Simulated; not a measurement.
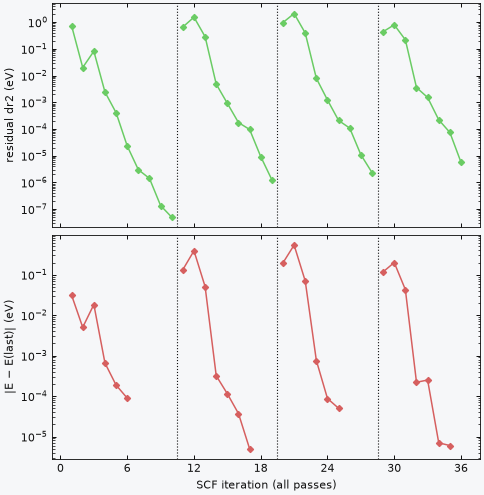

Plot: SCF iterations of a calculation: density residual dr2, distance of the Harris–Foulkes energy from its last value in each pass. Cu5Si3 (interface cell, 32 atoms in the cell); DFT PBE, scalar-relativistic, plane waves, PAW; cutoff 420 eV, 7×7×2 k-mesh, Gaussian smearing of 0.1 eV. Each stretch between dotted lines is the SCF of one geometry step of a relaxation. Energy differences below 3 × 10⁻⁶ eV aren't drawn. The starting density is a sum of atomic densities corrected by a trained network.

It did not finish: the time limit cut it off after 36 iterations in all. There are 4 passes, of 10, 9, 9 and 8 iterations. In pass 4, the residual is still falling at the last step (down to 6 × 10⁻⁶). The residual starts near 0.7 and ends near 6 × 10⁻⁶ eV.

The PBE cell relaxation behind this (32 atoms in its input) was stopped at its time limit after 29 min of wall time on 4 threads of AMD EPYC 7R43 (Zen 3), with a peak memory of 5.9 GiB. The host was shared with other jobs. The program was a development build.
